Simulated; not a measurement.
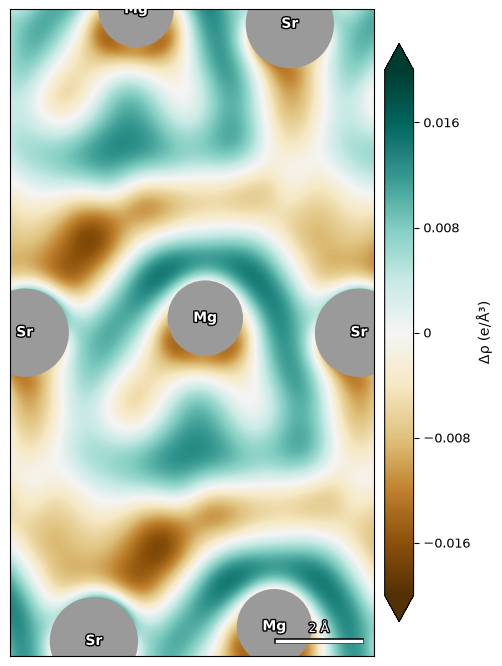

Figure. SrMg. Density of the crystal less the densities of its Mg sublattice and of the rest (Sr), each computed alone with the atoms in place (the rest without spin, the Mg sublattice without): a map on the (11̄0) plane of the conventional cell, with grey discs over the atomic cores. Cores are masked to 1.0 Å (Sr) and 0.9 Å (Mg).

Space group Cm. The cell comes from a database of computed structures, not from a measurement.

The calculation used DFT r2SCAN, scalar-relativistic, plane waves, PAW.

In a PAW calculation such maps are meaningful between the atoms, not at the nuclei.

```yaml
crystal:
  lattice:
    - [-14.49701, 0.00000, 0.00000]
    - [0.00000, 3.99959, 0.00000]
    - [1.80395, 0.00000, -7.74128]
  atoms:
    - { symbol: Sr, position: [0.10487, 0.50000, 0.74140] }
    - { symbol: Sr, position: [0.60487, 0.00000, 0.74140] }
    - { symbol: Sr, position: [0.32674, 0.00000, 0.61494] }
    - { symbol: Sr, position: [0.82674, 0.50000, 0.61494] }
    - { symbol: Sr, position: [0.29769, 0.00000, 0.11366] }
    - { symbol: Sr, position: [0.79769, 0.50000, 0.11366] }
    - { symbol: Mg, position: [0.49514, 0.50000, 0.00965] }
    - { symbol: Mg, position: [0.99514, 0.00000, 0.00965] }
    - { symbol: Mg, position: [0.47855, 0.50000, 0.39504] }
    - { symbol: Mg, position: [0.97855, 0.00000, 0.39504] }
    - { symbol: Mg, position: [0.13035, 0.50000, 0.29198] }
    - { symbol: Mg, position: [0.63035, 0.00000, 0.29198] }
```

**Which way does charge flow, and where does it go?**

Over the whole cell, outside the masked cores, the largest gain, 0.017 e/Å³, lies 1.6 Å from a magnesium nucleus, and the largest loss, 0.017 e/Å³, lies 1.8 Å from a strontium nucleus. About 0.2 e is rearranged for each Mg atom.

**What is E(crystal) − E(Mg sublattice) − E(rest) for each Mg atom?**

E(crystal) − E(Mg sublattice) − E(rest) is −1.6 eV for each Mg atom (negative: bound). The references are the frozen sublattices, not the elements, so this isn't a formation energy. A moment in a sublattice run without spin would make it less negative.

Timing: 3 timed runs behind this (inputs of 3 to 6 atoms) needed 1.9 to 5.3 min of wall time each, on 2 threads of Arm Neoverse N1. Launch command: `dft run input.yaml --threads 2 --pin off --max-ram 4096MiB --backend cpu --events-out ev --progress --plain --runs-dir out`. The hosts were shared, and the program was a development build.
